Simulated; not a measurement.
## Single-point calculation, with input and output: SiH$_{5}$SeCl

System: SiH$_{5}$SeCl, SMILES [SiH3]Cl.[SeH2].
Method: RKS PBE0-D4/def2-TZVPPD.

The geometry: rigid move from PBE0-D4/def2-TZVP.

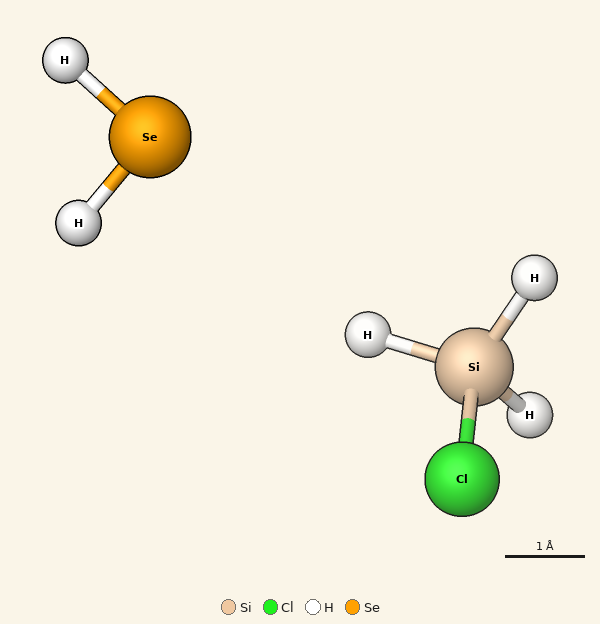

Figure 1. The structure (ball-and-stick view, seen at a tilt).

### Key numbers

```json
{"quantity": "outcome", "value": "converged"}
{"quantity": "total energy", "value": "−85817.8132 eV"}
{"quantity": "mean-field energy", "value": "−85817.7344 eV"}
{"quantity": "dispersion energy", "value": "−0.0787 eV"}
{"quantity": "SCF solution under orbital rotations", "value": "stable"}
{"quantity": "HOMO", "value": "−7.14 eV"}
{"quantity": "LUMO", "value": "−0.35 eV"}
{"quantity": "hardware", "value": "4 threads of AMD EPYC, 15 GiB of memory available, shared host"}
{"quantity": "wall time", "value": "1.1 s (CPU time 3.9 s)"}
{"quantity": "peak memory", "value": "0.64 GiB"}
```

### Input file
```yaml
crystal:
  periodic: [false, false, false]
  atoms:
    - {symbol: Si, position_ang: [-0.033843, -0.068797, -1.558989]}
    - {symbol: Cl, position_ang: [1.580844, 1.029755, -0.903458]}
    - {symbol: H, position_ang: [-0.037368, -1.372564, -0.860328]}
    - {symbol: H, position_ang: [0.132245, -0.267603, -3.018258]}
    - {symbol: H, position_ang: [-1.271399, 0.691435, -1.280915]}
    - {symbol: Se, position_ang: [-0.546100, 0.554065, 6.093636]}
    - {symbol: H, position_ang: [-1.124462, -0.431594, 7.014880]}
    - {symbol: H, position_ang: [0.737695, -0.153454, 6.083822]}
basis:
  gaussian: {orbitals: "def2-TZVPPD.json"}
hamiltonian: {xc: pbe0, dispersion: d4}
output: {orbitals: {seedname: orbitals}}
```

Launched with:
```bash
dft run in.yaml --threads 4 --pin off --events-out ev --progress --plain --max-ram 9574MiB
```

### The program's output
```
Functional definition: PBE0
  name "PBE0"
  cite "Adamo & Barone, J. Chem. Phys. 110, 6158 (1999) doi:10.1063/1.478522"
  cite "Perdew, Burke & Ernzerhof, Phys. Rev. Lett. 77, 3865 (1996) doi:10.1103/PhysRevLett.77.3865"
  parent pbe
  parameter a = 0.25
  parameter kappa = 0.804
  parameter beta = 0.06672455060314922
  exchange = (1 - a)*pbe_x(kappa = kappa, mu = beta*pi^2/3) + a*exact_x
  correlation = pbe_c(beta = beta)
1404 factors; their error is unknown
mean field evaluation 1: about -85816.9046 eV, gradient 1.4e1 eV
mean field evaluation 2: about -85817.2475 eV, gradient 8.2e0 eV
mean field evaluation 4: about -85817.3925 eV, gradient 3.9e-1 eV
mean field evaluation 8: about -85817.7344 eV, gradient 1.3e-2 eV
mean field -85817.73436683 eV, -3153.7435686314 hartree, gradient 2.3e-5 eV, S^2 0.000000; 0 other end points of the search recorded, 0 dependent functions left out
reference -85817.73442899 eV, -3153.7435709157 hartree; 35, 35 occupied and 206, 206 virtual orbitals, 1404 factors
Total energy: -85817.81315723 eV, -3153.7464641253 hartree
```

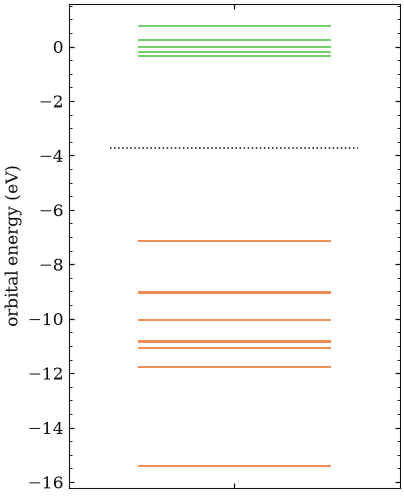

Figure 2. Orbital energies near the frontier; the dotted line parts filled from empty levels, and levels within 0.02 eV of each other stand side by side. Highest filled −7.14 eV, lowest empty −0.35 eV, 6.79 eV apart.
